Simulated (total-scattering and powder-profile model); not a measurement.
# Distances between atoms in BaCu₂As₂: the function G(r)

BaCu₂As₂ in the tetragonal space group I4/mmm, with a = 4.233 Å and c = 11.667 Å (computed by DFT). G(r) = 4πr(ρ(r) − ρ₀) was simulated for X-rays from the atoms' positions and thermal motion, cut at Q = 30 Å⁻¹ as a measurement would be.

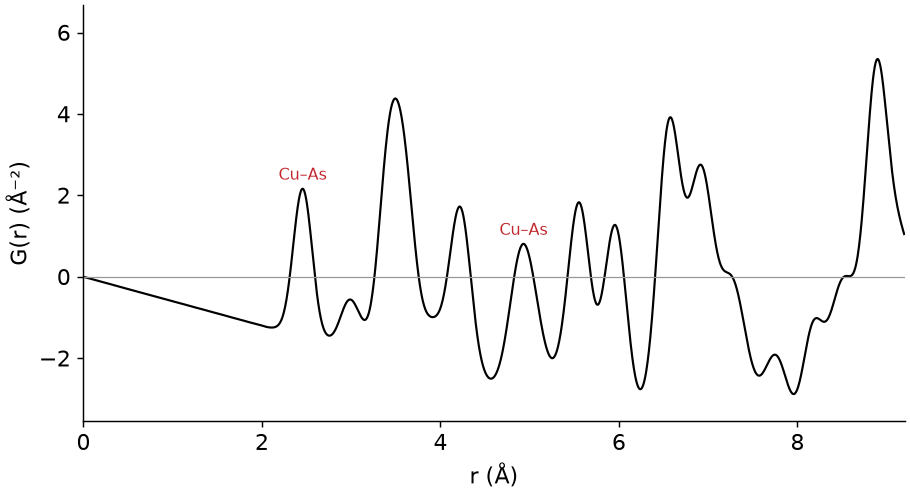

The first peak, at 2.45 Å, comes from Cu–As pairs: in the structure Cu has four As neighbours at 2.46 Å. Next come Cu–Cu pairs at 2.99 Å. With X-rays a pair counts by the product of its electrons: Ba–Ba weighs 3.7 times as much as Cu–Cu. Below the first distance there are no pairs, so G(r) falls along −4πρ₀r, here with ρ₀ = 0.048 atoms/Å³.

| pair | distance (Å) | neighbours per first atom |
| --- | --- | --- |
| Cu–As | 2.46 | 4 |
| Cu–Cu | 2.99 | 4 |
| As–As | 3.34 | 1 |
| Ba–As | 3.43 | 8 |
| Ba–Cu | 3.60 | 8 |
| As–As | 3.90 | 4 |
| Ba–As | 4.16 | 2 |
